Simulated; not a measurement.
## Dielectric function and optical constants of BaTiO3

Wanted: where BaTiO3 starts to absorb, how strongly, and its refractive index. The cell comes from an older database entry, whose edges can differ from later determinations, mostly by under a per cent.

Program: an electronic-structure code. Level of theory: DFT, PBE, plane-wave PAW, default files, scalar-relativistic, independent-particle optical response without local fields. Results are calculated unless marked as measured.

The database entry behind the starting cell differs from later determinations by our own check (c/a about 0.6 % short), so it need not match the best structure at ambient conditions.

### Step 1. The structure

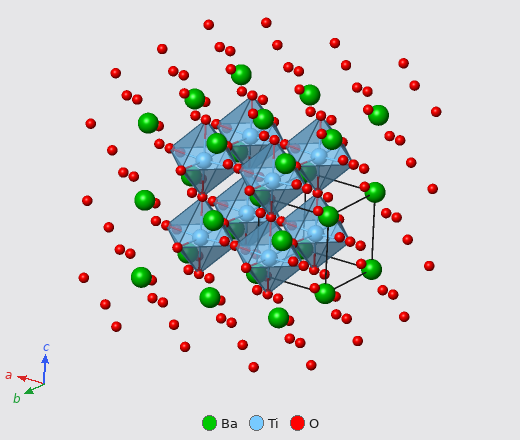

The starting structure, seen from a free direction (barium green, titanium blue, oxygen red). 2×2×2 cells are drawn. Some periodic images of atoms are drawn too.

### Step 2. Ground state and bands

The self-consistent density comes first; it also tells whether there is a gap, which decides the occupations and the need for a Drude term.

This step: DFT, PBE, plane-wave PAW, default files, scalar-relativistic, ground state.

input.yaml reads:

```yaml
crystal:
  lattice:
    - [3.9998, 0.0, 0.0]
    - [0.0, 3.9998, 0.0]
    - [0.0, 0.0, 4.018]
  atoms:
    - { symbol: Ba, position: [0.0, 0.0, 0.0] }
    - { symbol: Ti, position: [0.5, 0.5, 0.49] }
    - { symbol: O, position: [0.0, 0.5, 0.517] }
    - { symbol: O, position: [0.5, 0.0, 0.517] }
    - { symbol: O, position: [0.5, 0.5, 0.019] }
kpoints:
  mp_grid: { grid: [6, 6, 6] }
  band_path:
    path:
      - [[0.0, 0.0, 0.0], [0.0, 0.5, 0.0], [0.5, 0.5, 0.0], [0.0, 0.0, 0.0], [0.0, 0.0, 0.5], [0.0, 0.5, 0.5], [0.5, 0.5, 0.5], [0.0, 0.0, 0.5]]
      - [[0.0, 0.5, 0.0], [0.0, 0.5, 0.5]]
      - [[0.5, 0.5, 0.0], [0.5, 0.5, 0.5]]
    npoints: 6
scf:
  occupations: { method: fermi_dirac, width: 0.05 }
  n_extra_bands: 9
hamiltonian:
  xc: pbe
  pseudopotentials: { kind: paw }
output:
  forces: true
  stress: true
  populations: true
  write_bands: true
  write_density: true
  write_potential: true
  elf: true
  volumetric_format: npy
```

Command:

```console
dft run input.yaml --threads 4 --pin off --max-ram 8192MiB --backend cpu --events-out ev --progress --plain --runs-dir out
```

Numbers of over 12 decimals in the logs are rounded to 6 here.

What it wrote:

```text
scf.n_extra_bands = 9 over 20 filled bands (N_el = 40.0): the run solves 29 bands
Engine: dft, aarch64-unknown-linux-gnu
Pseudopotentials: kind: paw
Pseudopotential: Ba, paw, valence charge 10, recommended cutoff 420 eV (normal), Ba.paw
Pseudopotential: Ti, paw, valence charge 12, recommended cutoff 420 eV (normal), Ti.paw
Pseudopotential: O, paw, valence charge 6, recommended cutoff 420 eV (normal), O.paw
Functional definition: PBE
  parameter kappa = 0.804
  parameter beta = 0.066725
  exchange = pbe_x(kappa = kappa, mu = beta*pi^2/3)
  correlation = pbe_c(beta = beta)
Crystal: 5 atoms, lattice volume = 64.282 Å³
Basis set: ecut = 420 eV, 1237 PW (Γ), exchange–correlation on 54×54×54 points (8 copies of the dense FFT grid, shifted against one another)
Bands: 29, of which v1, the nominal top of the filled ones, is band 20 counted from 1 (19 counted from 0)
Symmetry: 8 space group operations
Space group: P4mm (ITA 99), of the structure as read, at distance tolerance 4.0e-5 Å
k-points: 40 of 216 (time reversal used)
Non-local potential: Ba, projectors of the file, l = 0: 3, l = 1: 2, l = 2: 2, l = 3: 2
Non-local potential: Ti, projectors of the file, l = 0: 3, l = 1: 2, l = 2: 3, l = 3: 1
Non-local potential: O, projectors of the file, l = 0: 2, l = 1: 2, l = 2: 1
PAW form: soft (Blöchl's): semilocal exchange-correlation on the pseudo side does not see the compensation charge
PAW one-centre angular grid: Ba, 194 points (default); XC on 64 Gauss nodes
PAW one-centre angular grid: Ti, 590 points (default); XC on 64 Gauss nodes
PAW one-centre angular grid: O, 110 points (default); XC on 64 Gauss nodes
Initial density: superposition of atomic densities (neutral atoms: chi_scale 0, normalization atom), corrected by the library's trained network
Initial wavefunctions: pseudopotential atomic-orbital guess
Functional: x = pbe(κ = 0.804, μ = 0.219515), c = pbe(β = 0.066725)
SCF iter   1: F=—  HF=-10159.577782 eV  |F-HF|=—  |Δ(HF+E_count)|=         —  Δρ=1.58e-3  dr2=9.74e-4  ethr=1.77e-3  ⟨swp⟩=6.6  Hψ=5991  notcnv=0  defer=14
preconditioner: auto → Resta (q_TF=auto, 2.521 Å⁻¹)  ε∞=4.7  [insulator: Δε(μ)=1.818 eV  Ē_g=13.608 eV  σ=0.050 eV  W_gap=1.00  n_scr=18 (ndim 8)  ℏωp=26.2 eV  f_vac=0.000  D(μ)=0.00/eV (n_scr^D=0)  ε∞_Penn≈4.7]
SCF iter   2: F=—  HF=-10159.578158 eV  |F-HF|=—  |Δ(HF+E_count)|=   3.76e-4  Δρ=8.11e-4  dr2=2.85e-4  ethr=2.43e-6  ⟨swp⟩=2.0  Hψ=2142  notcnv=0  defer=53
SCF iter   3: F=—  HF=-10159.578300 eV  |F-HF|=—  |Δ(HF+E_count)|=   1.42e-4  Δρ=2.06e-4  dr2=2.69e-5  ethr=7.11e-7  ⟨swp⟩=2.7  Hψ=1611  notcnv=0  defer=53
SCF iter   4: F=—  HF=-10159.577572 eV  |F-HF|=—  |Δ(HF+E_count)|=   7.28e-4  Δρ=7.58e-5  dr2=5.23e-6  ethr=6.71e-8  ⟨swp⟩=2.0  Hψ=1803  notcnv=0  defer=53
SCF iter   5: F=—  HF=-10159.577571 eV  |F-HF|=—  |Δ(HF+E_count)|=   1.05e-6  Δρ=2.61e-5  dr2=1.24e-7  ethr=1.31e-8  ⟨swp⟩=2.4  Hψ=1607  notcnv=0  defer=53
SCF iter   6: F=-10159.577571 eV  HF=-10159.577571 eV  |F-HF|=1.24e-10  |Δ(HF+E_count)|=   1.07e-7  Δρ=3.03e-6  dr2=5.16e-9  ethr=2.50e-10  ⟨swp⟩=13.8  Hψ=8772  notcnv=0
SCF 1 converged in 6 iterations: F = -10159.577571 eV  dr2 = 5.16e-9
  greatest PAW one-centre occupation: 0.999 electrons in one spin orbital (limit 2), on the Ti atom at site 1 (counted from 0), in its partial waves of l = 0
NSCF: frozen V_eff on 57 k-points
SCF converged after 6 iterations
Free energy (F): -10159.577571 eV
Harris-Foulkes:  -10159.577571 eV  (|F-HF|=1.24e-10)
Internal energy: -10159.577571 eV  (E = F + TS)
E sigma→0 (E₀):  -10159.577571 eV
Fermi energy:    11.240579 eV
--- Per-component energies (eV) ---
  E_band       = -141.292408
  E_kinetic    = 970.190935
  E_local      = -2101.870575  (includes V_loc(G=0)·N_el)
  E_nonlocal   = 203.558822
  E_hartree    = 821.007568
  E_xc         = -491.545585
  E_vxc        = -546.243307  (∫ρ·V_xc dr)
  E_paw        = -6744.548214  (= ΣΔE_a)
  E_vpaw       = -308.951075  (= ΣTr[D̂ρ^β])
  E_aug_tail   = 0.007416  (compensation charges beyond the density's cutoff)
  E_ewald      = -2816.377938
  E_smearing   = -0.000000  (= −TS)
  E_closure    = -0.000000  (closes the sum)
  Σ components = -10159.577571   (vs F -10159.577571, Δ=0.00e0)
--- Forces (eV/Å), atoms counted from 1 ---
  atom   1  Ba     0.00000000     0.00000000     0.04195591
  atom   2  Ti    -0.00000000     0.00000000    -0.15147706
  atom   3  O     -0.00000000    -0.00000000    -0.10101089
  atom   4  O     -0.00000000     0.00000000    -0.10101089
  atom   5  O      0.00000000     0.00000000     0.31154693
  max |Σ_I F_I| component: 4.00e-6 eV/Å
--- Stress (GPa, compression-positive) ---
        2.133056       0.000000       0.000000
        0.000000       2.133056       0.000000
        0.000000       0.000000       3.018253
  P = ⅓ Tr σ = 2.4281 GPa (24.281 kbar)
--- Band table (eV; the first three rows and the last of 40) ---
  k-point 0: bands = [... 16 lower, 9.1492, 10.0357, 10.0503, 10.0503, 12.1381, 12.3491, 12.3491, 14.3308, ... 5 higher]
  k-point 1: bands = [... 16 lower, 8.9393, 9.4845, 9.9331, 9.9331, 12.1690, 12.7848, 12.7848, 14.3298, ... 5 higher]
  k-point 2: bands = [... 16 lower, 8.5742, 8.7124, 9.7284, 9.7284, 12.2325, 13.5425, 13.5425, 14.3302, ... 5 higher]
  k-point 39: bands = [... 16 lower, 7.9500, 10.2185, 10.2185, 10.3021, 14.5083, 14.5083, 14.5102, 16.9426, ... 5 higher]
--- Löwdin populations: 5 sites ---
  site symbol       q [e]
     0     Ba      8.2269
     1     Ti     10.7888
     2      O      6.8830
     3      O      6.8830
     4      O      6.8619
  spilling = 0.008910 (of n_electrons = 40.000000)
```

It took 4.3 s on 4 threads of Arm Neoverse V2, shared host; peak memory 0.43 GiB.

Reading the cycles: dr2 is the Hartree energy of the density residual (eV), the measure of convergence; HF is the Harris–Foulkes estimate of the energy, which meets the free energy F at convergence.

Read-outs, printed or worked out from the files:

```
free energy                  : -10159.5776 eV
Fermi energy                 : 11.24 eV
gap by band count            : 1.836 eV
electrons                    : 40
symmetry operations          : 8
pressure                     : 2.428 GPa
volume                       : 64.28 Å³
gap on the path              : 1.836 eV
least direct gap on the path : 2.088 eV
```

There is a gap, 1.84 eV on the path, so no carriers' term is needed. The cell is left with a pressure of 2.4 GPa and forces up to 0.31 eV/Å, as it stands unrelaxed at this level.

The electronic bands at the labelled points (eV, zero at the Fermi level; v1 is the highest filled band, c1 the lowest empty one):

```tsv
point	v4	v3	v2	v1	c1	c2	c3	c4
Γ	-2.09	-1.21	-1.19	-1.19	0.90	1.11	1.11	3.09
X	-2.75	-2.64	-1.84	-1.74	1.22	2.59	2.63	3.15
M	-2.67	-1.87	-1.87	-0.99	2.65	2.65	3.05	3.81
Γ	-2.09	-1.21	-1.19	-1.19	0.90	1.11	1.11	3.09
Z	-2.83	-2.83	-1.60	-1.60	1.02	2.65	2.65	3.09
R	-2.63	-1.80	-1.79	-1.07	2.62	2.67	3.04	3.93
A	-3.29	-1.02	-1.02	-0.94	3.27	3.27	3.27	5.70
Z	-2.83	-2.83	-1.60	-1.60	1.02	2.65	2.65	3.09
jump to X	-2.75	-2.64	-1.84	-1.74	1.22	2.59	2.63	3.15
R	-2.63	-1.80	-1.79	-1.07	2.62	2.67	3.04	3.93
jump to M	-2.67	-1.87	-1.87	-0.99	2.65	2.65	3.05	3.81
A	-3.29	-1.02	-1.02	-0.94	3.27	3.27	3.27	5.70
```

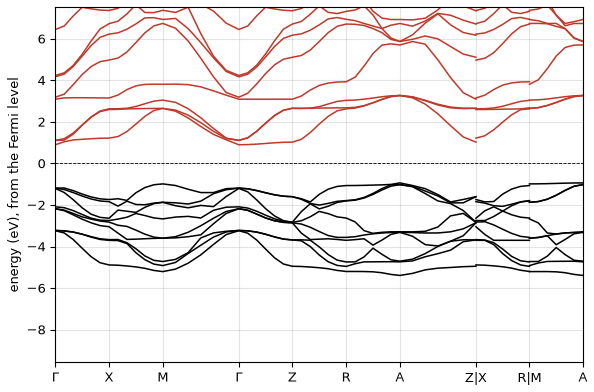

Electronic bands along the path; lines of filled and empty bands in two colours.

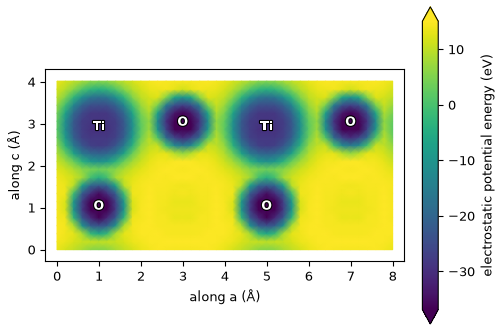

Electrostatic potential energy in the ac plane at fractional y = 0.500, with atoms of Ti and O within 0.2 Å of it. With pseudopotentials it is smooth inside the atoms' cores, unlike the true potential. The map starts off the cell's origin, so that atoms lie inside it.

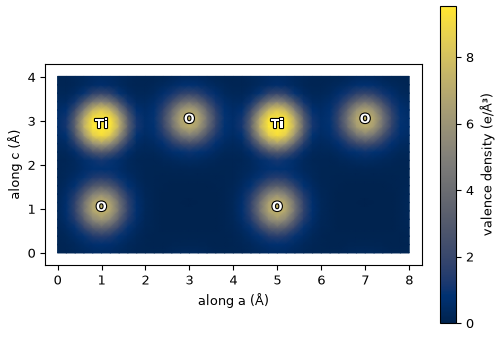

Valence density in the ac plane at fractional y = 0.500, with atoms of Ti and O within 0.2 Å of it. It is the smooth field of the valence electrons, not physical close to the nuclei. The map starts off the cell's origin, so that atoms lie inside it.

### Step 3. Spectrum

With the density converged, the vertical transitions are summed over the zone.

This step: DFT, PBE, plane-wave PAW, default files, scalar-relativistic, independent-particle optical response without local fields.

input.yaml, the sections that differ from step 2:

```yaml
kpoints:
  mp_grid: { grid: [6, 6, 6] }
scf:
  occupations: { method: fixed }
output:
  optics:
    e_range: [0, 22]
    de: 0.05
    sigma: 0.15
    nscf_kmesh: { grid: [8, 8, 8] }
    bands: { spectra_wanted_up_to: 22 }
# crystal, hamiltonian: as in step 2
```

What it wrote:

```text
[...]
Crystal: 5 atoms, lattice volume = 64.282 Å³
Basis set: ecut = 420 eV, 1237 PW (Γ)
Bands: 25, of which v1, the nominal top of the filled ones, is band 20 counted from 1 (19 counted from 0)
Symmetry: 8 space group operations
[...]
k-points: 40 of 216 (time reversal used)
[...]
SCF iter   1: F=—  HF=-10159.577784 eV  |F-HF|=—  |Δ(HF+E_count)|=         —  Δρ=1.57e-3  dr2=9.48e-4  ethr=1.77e-3  ⟨swp⟩=4.3  Hψ=4219  notcnv=0  defer=74
[...]
SCF iter  10: F=-10159.578205 eV  HF=-10159.578205 eV  |F-HF|=1.82e-12  |Δ(HF+E_count)|=  1.82e-11  Δρ=4.52e-8  dr2=1.73e-12  ethr=1.00e-12  ⟨swp⟩=9.5  Hψ=4342  notcnv=0
SCF 1 converged in 10 iterations: F = -10159.578205 eV  dr2 = 1.73e-12
[...]
NSCF: frozen V_eff on 75 k-points
output.optics: what the bands over the 60 summed would add to eps1, eps2 and the energy-loss function is held between a lower and an upper bound (7 Lanczos steps). eps1, eps2 and their loss function (loss_summed_bands) are given on every row as the summed bands alone make them. Along an axis, on a row where the two bounds hold the loss function to about 1 % of the greater of itself and 0.5 % of |1/eps|, its cell (loss_completed) is given, with the completed eps1 and eps2 that it is formed of (a cell that is left empty reads nan in the table and null in the record). The two bounds hold it so along every axis on all 441 rows up to 22.000 eV. [rest of the remark cut]
SCF converged after 10 iterations
Free energy (F): -10159.578205 eV
[...]
Internal energy: -10159.578205 eV  (E = F + TS)
E sigma→0 (E₀):  -10159.578205 eV
Fermi energy:    10.302115 eV
[...]
--- Band table (eV; the first three rows and the last of 40) ---
  k-point 0: bands = [... 16 lower, 9.1493, 10.0358, 10.0502, 10.0502, 12.1378, 12.3488, 12.3488, 14.3317, ... 1 higher]
  k-point 1: bands = [... 16 lower, 8.9394, 9.4846, 9.9331, 9.9331, 12.1687, 12.7845, 12.7845, 14.3308, ... 1 higher]
  k-point 2: bands = [... 16 lower, 8.5743, 8.7124, 9.7283, 9.7283, 12.2322, 13.5422, 13.5422, 14.3312, ... 1 higher]
  k-point 39: bands = [... 16 lower, 7.9500, 10.2186, 10.2186, 10.3021, 14.5080, 14.5080, 14.5099, 16.9427, ... 1 higher]
```

It took 42 s on 4 threads; peak memory 1.5 GiB.

Numbers from this step:

- electronic dielectric constant ε∞, mean over x, y and z (by symmetry where fewer were run): 6.612
- absorption onset, first axis (α over 10⁴ cm⁻¹, or the direct gap if that lies higher): 2.093 eV
- main peak of Im epsilon, first axis: 4.147 eV
- photocurrent from vertical transitions in a film 500 nm thick on a perfect mirror (two passes), AM1.5G, no front reflection, all carriers collected: 12.17 mA/cm²
- least direct gap on the mesh: 2.088 eV
- bands summed: 60
- spectra valid up to: 29.79 eV
- program's estimate of the k-sum error in Im epsilon: 0.16 %
- electrons in the f-sum: 27.16

The Im ε has structure finer than the step of the table below, so its rows give means over 1 eV, whole bins alone (the curve runs from 0 to 22 eV). Peaks (eV: height): E ∥ x or y 4.2: 9.58, 7.0: 4.70, 8.8: 5.30, 19.0: 5.04; E ∥ z 4.2: 10.1, 8.8: 5.30, 19.0: 4.91.

The Im ε by photon energy; means over each step:

```tsv
photon energy (eV)	E ∥ x or y	E ∥ z
1	0	0
2	0.481	0.113
3	4.10	2.71
4	8.14	8.37
5	3.89	4.52
6	2.89	3.21
7	4.29	4.48
8	3.99	4.26
9	4.77	4.98
10	4.41	4.33
11	3.39	3.34
12	2.43	2.43
13	1.15	1.16
14	0.777	0.746
15	0.651	0.634
16	1.30	1.25
17	2.09	2.01
18	3.91	3.95
19	4.36	4.30
20	2.23	2.20
21	1.96	1.97
```

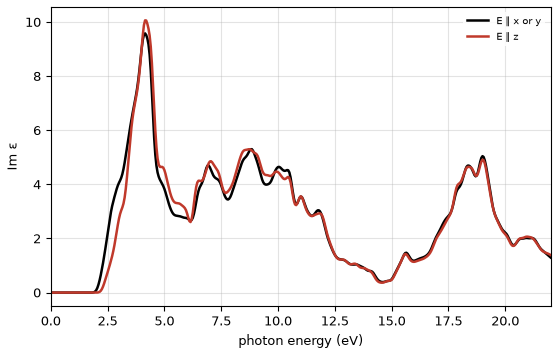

Im ε against photon energy.

Table of Re ε by photon energy:

```tsv
photon energy (eV)	E ∥ x or y	E ∥ z
0	6.68	6.47
2	8.55	7.69
4	6.51	7.87
6	3.41	3.15
8	3.34	3.29
10	1.12	0.658
12	-0.861	-0.815
14	0.651	0.555
16	2.03	1.99
18	2.43	2.37
20	-1.02	-1.00
22	-0.841	-0.800
```

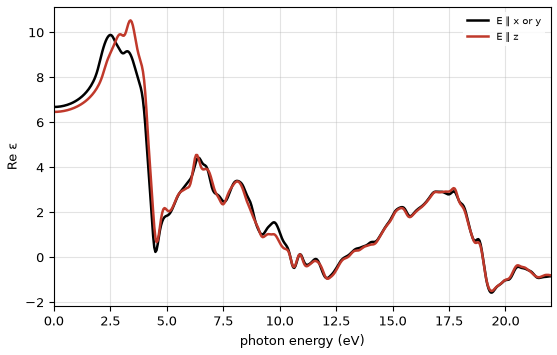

Re ε, plotted against photon energy.

Table of loss function −Im 1/ε at q → 0 by energy loss; read off at these points:

```tsv
energy loss (eV)	E ∥ x or y	E ∥ z
1.0	0	0
2.0	0.00122	1.4e-5
3.0	0.0408	0.0259
4.0	0.0729	0.0629
5.0	0.212	0.181
5.2	0.219	0.199
6.0	0.143	0.158
7.0	0.149	0.138
8.0	0.149	0.149
9.0	0.185	0.180
10.0	0.204	0.220
11.0	0.282	0.281
12.0	0.342	0.338
13.0	0.861	0.864
13.2	0.909	0.925
14.0	0.751	0.836
15.0	0.133	0.137
15.8	0.258	0.260
16.0	0.214	0.216
17.0	0.163	0.163
18.0	0.184	0.184
19.0	0.198	0.203
20.0	0.372	0.381
20.4	0.514	0.531
21.0	0.459	0.451
22.0	0.543	0.541
```

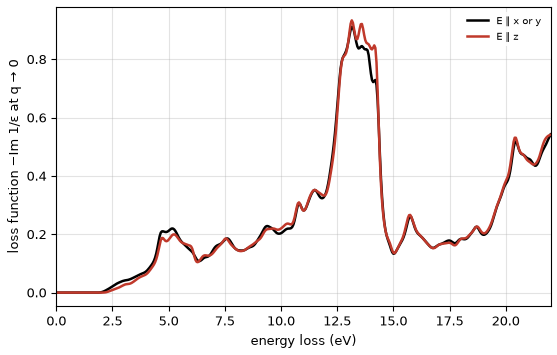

Loss function −Im 1/ε at q → 0, plotted against energy loss.

Values under 1 per cm are given as 1. Absorption coefficient against photon energy:

```tsv
photon energy (eV)	E ∥ x or y (1/cm)	E ∥ z (1/cm)
0.00	1	1
2.00	3106	31.1
4.00	6.2e5	5.8e5
6.00	4.2e5	4.6e5
8.00	7.4e5	7.9e5
10.00	1.4e6	1.4e6
12.00	1.6e6	1.6e6
14.00	6.2e5	6.6e5
16.00	6.5e5	6.3e5
18.00	1.9e6	2.0e6
20.00	2.7e6	2.6e6
22.00	2.4e6	2.4e6
```

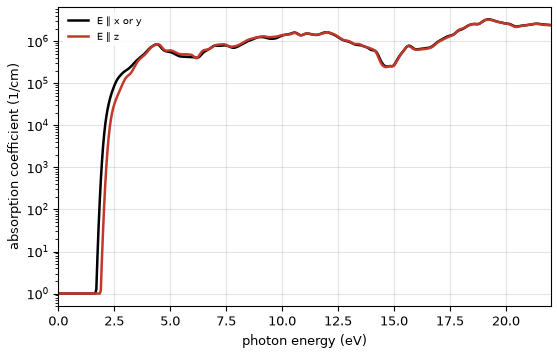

Absorption coefficient, plotted against photon energy.

Table of refractive index n and extinction k by photon energy:

```tsv
photon energy (eV)	n, E ∥ x or y	k, E ∥ x or y	n, E ∥ z	k, E ∥ z
0.0	2.59	0	2.54	0
2.5	3.16	0.344	3.01	0.124
5.0	1.75	1.10	1.89	1.20
7.5	1.89	1.05	1.88	1.08
10.0	1.72	1.35	1.61	1.39
12.5	0.703	0.995	0.684	1.03
15.0	1.38	0.179	1.35	0.175
17.5	1.84	0.769	1.86	0.744
20.0	0.844	1.31	0.831	1.30
```

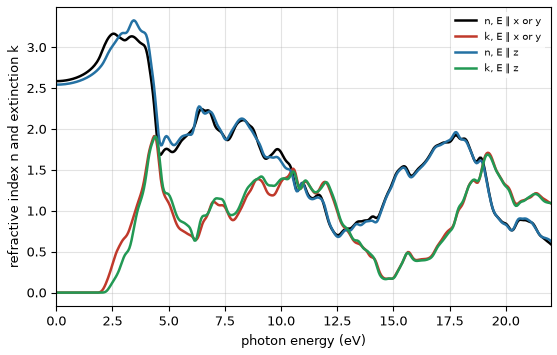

Refractive index n and extinction k, plotted against photon energy.

From ε follow the optical constants at some laser and lamp lines:

```tsv
wavelength (nm)	n xy	k xy	R (%) xy	1/α xy	n z	k z	R (%) z	1/α z
800	2.74	0.000	21.6	over 1 mm	2.66	0.000	20.6	over 1 mm
532	3.12	0.200	26.6	211 nm	2.94	0.050	24.3	837 nm
450	3.13	0.541	27.9	66 nm	3.12	0.249	26.7	144 nm
365	3.13	0.893	29.9	33 nm	3.32	0.705	30.7	41 nm
308	2.94	1.563	34.6	16 nm	3.13	1.485	35.0	17 nm
248	1.75	1.098	20.1	18 nm	1.89	1.201	22.8	16 nm
193	2.24	0.772	19.2	20 nm	2.26	0.881	20.8	17 nm
```

Rows near the edge hang on the gap, which this functional as a rule makes too small, and phonon-assisted absorption is left out.

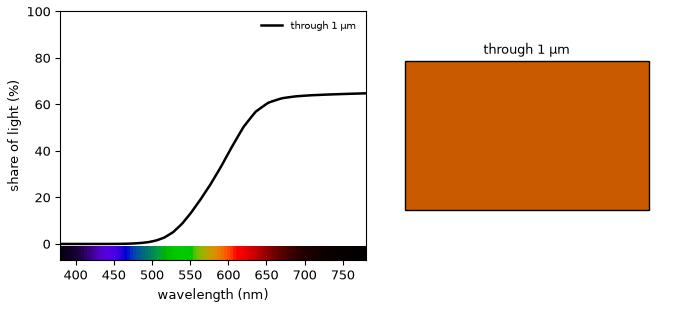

Light through 1 µm across the visible range, with the colour that it makes of daylight (sRGB).

Through 1 µm of it, D65 light comes out orange (x = 0.580, y = 0.415; 19 % transmitted). A larger true gap would move the edge to shorter wavelengths and change the colour.

At 1064 nm the birefringence n(z) − n(x) is -0.058: the crystal is uniaxial negative at this level.

The f-sum over the summed bands holds 27.2 of the cell's 40 electrons outside the frozen cores, 16 of which lie in bands more than 12 eV below the Fermi level, whose transitions come at higher energies. Up to 22 eV the strength has a mean oscillator energy of 8.7 eV, well above the main peak, so higher transitions carry much of it.

(Part 1 of 2 ends here.)

[Logs are printed without paths, hosts, clocks, repeated set-up lines and the standing remarks that a program may print on its own settings, such as how far it seeks lower states.]

[Hosts, paths, dates, database ids (printed as entryN), source tags and the programs' standing remarks are cut or masked in the printed files.]
